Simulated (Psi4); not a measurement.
# SF2 (sulfur difluoride) at B3LYP/6-31G(d) (spherical functions)

What is the vertical ionisation energy of SF2 (sulfur difluoride) at B3LYP/6-31G* (spherical functions)? 

The results are computed with Psi4 1.11.

**What was measured.**

NIST CCCBDB quotes, for the gas: dipole moment 1.05 D.

How close the calculation comes is told below.

### 1 The structure to begin with

SF2 has 3 atoms, charge 0, and is taken as a singlet. SMILES: `FSF`. The coordinates come from a PBE0-D4/def2-TZVP relaxation.

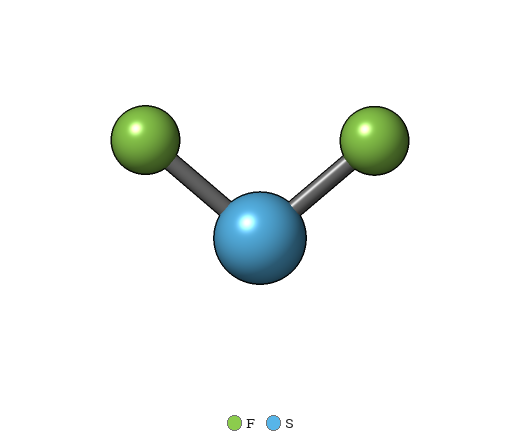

The structure, seen from a chosen angle (fluorine green, sulfur blue).

### 2 The energy at B3LYP/6-31G(d) (spherical functions)

input.json

```json
{
  "schema_name": "qcschema_input",
  "schema_version": 1,
  "molecule": {
    "schema_name": "qcschema_molecule",
    "schema_version": 2,
    "symbols": ["F", "S", "F"],
    "geometry": [0.83174406, 2.10978473, 0.69050593, -1.13759623, 0.23910705, -0.59573616, 0.30583328, -2.34887288, -0.09476977],
    "molecular_charge": 0,
    "molecular_multiplicity": 1,
    "fix_symmetry": "c1",
    "fix_com": true,
    "fix_orientation": true
  },
  "driver": "energy",
  "model": {
    "method": "b3lyp",
    "basis": "6-31G*"
  },
  "keywords": {
    "puream": true,
    "e_convergence": 1e-09,
    "d_convergence": 1e-08,
    "scf_type": "pk",
    "dft_radial_points": 99,
    "dft_spherical_points": 590
  }
}
```

Started as:

```bash
psi4 --qcschema input.json -n 1 --memory 1600MB
```

stdout, shortened:

```text
[...]
  Running in c1 symmetry.
[...]
  Nuclear repulsion =  113.601141045020313
[...]
  Multiplicity = 1
[...]
  Nalpha       = 17
  Nbeta        = 17
[...]
    Number of basis functions: 46
[...]
   @RKS iter   1:  -597.75046145205260   -1.28108e-01   7.90160e-03 ADIIS/DIIS
[...]
   @RKS iter  10:  -597.79167697466767   -4.20641e-12   4.81924e-09 DIIS
[...]
    Orbital Energies [Eh]
    ---------------------
    Doubly Occupied:
       1A    -89.002532     2A    -24.728630     3A    -24.728602
       4A     -8.062695     5A     -6.031195     6A     -6.026557
       7A     -6.011479     8A     -1.257902     9A     -1.215653
      10A     -0.731116    11A     -0.556663    12A     -0.513852
      13A     -0.495580    14A     -0.444456    15A     -0.431936
      16A     -0.419255    17A     -0.242532
[...]
  @RKS Final Energy:  -597.79167697466767
   => Energetics <=
    Nuclear Repulsion Energy =            113.6011410450203130
    One-Electron Energy =               -1054.1213381768461659
    Two-Electron Energy =                 380.3681054260317751
    DFT Exchange-Correlation Energy =     -37.6395852688736312
    Empirical Dispersion Energy =           0.0000000000000000
    VV10 Nonlocal Energy =                  0.0000000000000000
    Total Energy =                       -597.7916769746676664
[...]
 Multipole Moments:
 ------------------------------------------------------------------------------------
     Multipole            Electronic (a.u.)      Nuclear  (a.u.)        Total (a.u.)
 ------------------------------------------------------------------------------------
 L = 1.  Multiply by 2.5417464519 to convert [e a0] to [Debye]
 Dipole X            :          7.5717758           -7.9633436           -0.3915678
 Dipole Y            :         -1.5916259            1.6739194            0.0822935
 Dipole Z            :          3.9650951           -4.1701531           -0.2050581
 Magnitude           :                                                    0.4496069
[...]
```

The result, in JSON:

```text
{
 "driver": "energy",
 "model": {
  "method": "b3lyp",
  "basis": "6-31G*"
 },
 "success": true,
 "return_result": -597.7916769746677,
 "properties": {
  "calcinfo_nbasis": 46,
  "calcinfo_nmo": 46,
  "calcinfo_nalpha": 17,
  "calcinfo_nbeta": 17,
  "calcinfo_natom": 3,
  "nuclear_repulsion_energy": 113.60114104502031,
  "return_energy": -597.7916769746677,
  "scf_one_electron_energy": -1054.1213381768462,
  "scf_two_electron_energy": 380.3681054260318,
  "scf_xc_energy": -37.63958526887363,
  "scf_dipole_moment": [-0.3915678245142358, 0.08229351795624851, -0.2050580661410426],
  "scf_total_energy": -597.7916769746677,
  "scf_iterations": 10
 }
}
```

Run time: 3.9 s. Hardware: 1 thread of Intel Xeon Platinum 8488C (Sapphire Rapids), shared host; peak memory 0.41 GiB.

### 3 The doublet cation: energy and gradient at UB3LYP/6-31G(d) (spherical functions)

f2s.py

```python
import psi4

psi4.set_memory(1600000000)
psi4.set_num_threads(1)
psi4.core.set_output_file('run.log', False)

molecule = psi4.geometry("""
1 2
F      0.440140     1.116450     0.365400
S     -0.601990     0.126530    -0.315250
F      0.161840    -1.242970    -0.050150
symmetry c1
no_reorient
no_com
""")

options = {'basis': '6-31G*', 'reference': 'uks', 'puream': True, 'e_convergence': 1e-09, 'd_convergence': 1e-08, 'scf_type': 'pk', 'dft_radial_points': 99, 'dft_spherical_points': 590, 'maxiter': 100}
psi4.set_options(options)

result, w = psi4.gradient('b3lyp', molecule=molecule, return_wfn=True)
psi4.oeprop(w, 'QUADRUPOLE', 'DIPOLE', 'LOWDIN_CHARGES')
print('gradient / Eh bohr^-1')
print(result.np.round(6))
print(f'energy = {w.energy():.10f} Eh')
```

Started as:

```bash
python f2s.py
```

run.log, shortened:

```text
[...]
  Running in c1 symmetry.
[...]
  Nuclear repulsion =  113.601141047721853
[...]
  Multiplicity = 2
[...]
  Nalpha       = 17
  Nbeta        = 16
[...]
    Number of basis functions: 46
[...]
   @UKS iter   1:  -597.35705420604245    2.65299e-01   8.63917e-03 ADIIS/DIIS
[...]
   @UKS iter  11:  -597.42589422032984   -3.63798e-12   6.72131e-09 DIIS
[...]
   @S^2 Observed:                7.530571821E-01
[...]
  @UKS Final Energy:  -597.42589422032984
   => Energetics <=
    Nuclear Repulsion Energy =            113.6011410477218533
    One-Electron Energy =               -1042.2168448591733068
    Two-Electron Energy =                 368.4728590143832889
    DFT Exchange-Correlation Energy =     -37.2830494232616942
    Empirical Dispersion Energy =           0.0000000000000000
    VV10 Nonlocal Energy =                  0.0000000000000000
    Total Energy =                       -597.4258942203298375
[...]
  -Total Gradient:
     Atom            X                  Y                   Z
    ------   -----------------  -----------------  -----------------
       1        0.023427751997     0.015869749954     0.014589042180
       2       -0.042026035475     0.008830915201    -0.022008552388
       3        0.018639650659    -0.024709354574     0.007441174062
[...]
 Multipole Moments:
 ------------------------------------------------------------------------------------
     Multipole            Electronic (a.u.)      Nuclear  (a.u.)        Total (a.u.)
 ------------------------------------------------------------------------------------
 L = 1.  Multiply by 2.5417464519 to convert [e a0] to [Debye]
 Dipole X            :          6.8650854           -7.9633437           -1.0982583
 Dipole Y            :         -1.4430858            1.6739194            0.2308336
 Dipole Z            :          3.5950170           -4.1701531           -0.5751362
 Magnitude           :                                                    1.2610460
 L = 2.  Multiply by 1.3450342976 to convert [e a0^2] to [Debye ang]
 Quadrupole XX       :        -39.9263430           27.7739925          -12.1523505
 Quadrupole XY       :         -5.2187355            4.9758204           -0.2429151
[...]
```

The script printed:

```text
gradient / Eh bohr^-1
[[ 0.023428  0.01587   0.014589]
 [-0.042026  0.008831 -0.022009]
 [ 0.01864  -0.024709  0.007441]]
energy = -597.4258942203 Eh
```

Wall time 6.9 s (1 thread of Intel Xeon Platinum 8488C (Sapphire Rapids), shared host); peak memory 0.41 GiB.

### 4 What came out

Level: B3LYP/6-31G* (spherical functions).

```
                                          quantity          value
                         singlet SF2: total energy  -597.79168 Eh
                        singlet SF2: dipole moment         1.14 D
                          singlet SF2: HOMO energy       -6.60 eV
                          singlet SF2: LUMO energy       -1.47 eV
                        singlet SF2: HOMO–LUMO gap        5.13 eV
                      doublet cation: total energy  -597.42589 Eh
doublet cation: HOMO energy (highest over α and β)      -16.86 eV
 doublet cation: LUMO energy (lowest over α and β)      -13.30 eV
                              doublet cation: ⟨S²⟩          0.753
          doublet cation: largest force on an atom     2.481 eV/Å
vertical ionisation energy (to the doublet cation)       9.953 eV
```

**Reading.** The vertical ionisation energy comes to 9.95 eV (960 kJ/mol). −ε(HOMO) before ionisation, 6.60 eV, is 3.35 eV below this ionisation energy. At B3LYP/6-31G*: Experiment gives 1.05 D for the dipole moment (NIST CCCBDB), so the computed value is 0.09 D (9 %) too high.
